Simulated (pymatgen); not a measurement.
# NaAsF₆: X-ray and neutron lines compared

NaAsF₆ (space group Fm3̄m, No. 225), with a = 7.966 Å (computed by DFT). Both patterns were computed from this one structure by kinematic theory, for Cu Kα radiation (1.5418 Å) and neutrons of 1.594 Å (nuclear scattering alone). The axis d doesn’t depend on the wavelength, so lines of the same planes stand at the same place.

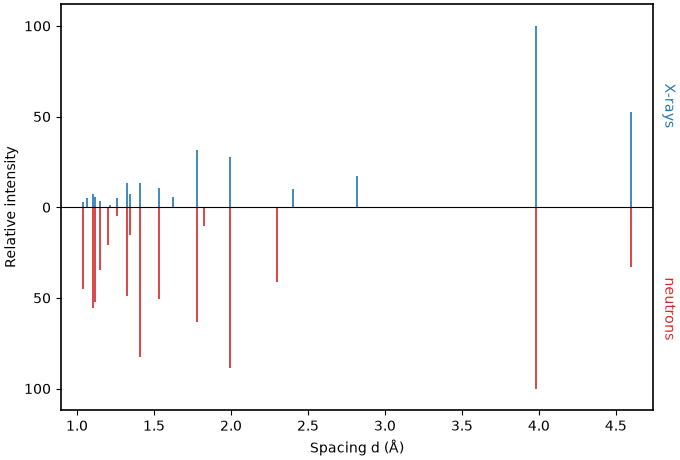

(200), at d = 3.983 Å, is the strongest line with both in the range shown. (440) goes from 13 % with X-rays to 83 % with neutrons. X-rays scatter from electrons, so As with 33 of them outweighs F with 9, and the atoms' scattering falls off towards small d. Neutrons scatter from nuclei, without such a fall-off, and with scattering lengths that have nothing to do with the number of electrons: 6.6 fm for As, 3.6 fm for Na and 5.7 fm for F. Both patterns are scaled to their strongest line in the range shown, and some weak lines are left out. Whether NaAsF₆ takes this structure at room conditions isn't tested here.

Measured cost of the runs behind these results (pymatgen, NaAsF6), all on 1 thread of Arm Neoverse V1, shared host:

| run | wall time |
| --- | --- |
| X-ray powder pattern | 1.9 s |
| neutron powder pattern | 1.7 s |
